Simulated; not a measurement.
# Relaxation around an F vacancy in CsCaF₃

An F vacancy in CsCaF₃, a crystal with space group Pm3̄m: charge state −1, in a supercell of 59 atoms. The atoms were relaxed with PBEsol.

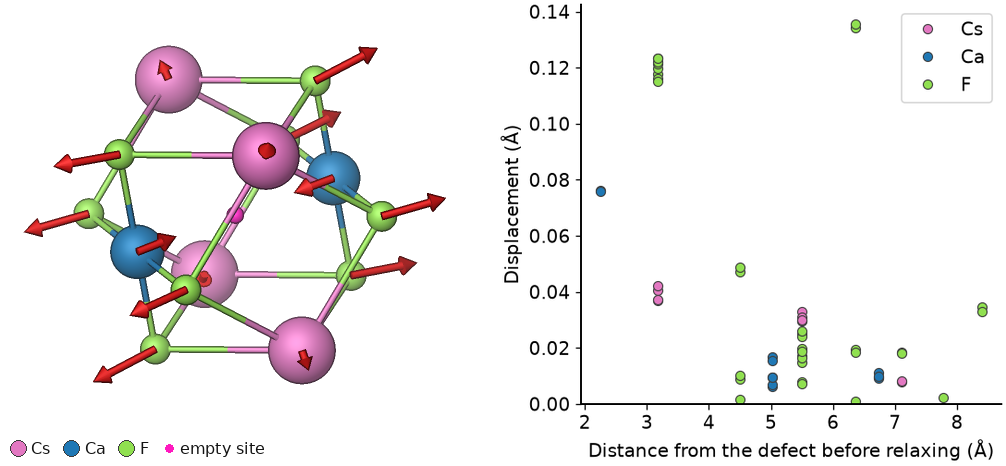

Left: the surroundings of the defect before relaxing, with arrows 12 times as long as the displacements. Right: how far each atom moves.

The nearest neighbours of the empty site are two Ca. Their distance from it shrinks from 2.25 to 2.17 Å on average. The largest displacement is 0.14 Å; beyond 4.5 Å, half the shortest distance between a defect and its periodic image, no atom moves by more than 0.14 Å.

Measured cost: 64 s on 4 threads of Arm Neoverse V2, shared host (relaxation of atoms, PBEsol, Cs12Ca12F35, 59 atoms, charge -1, k-mesh 1×1×1, cutoff 420 eV).
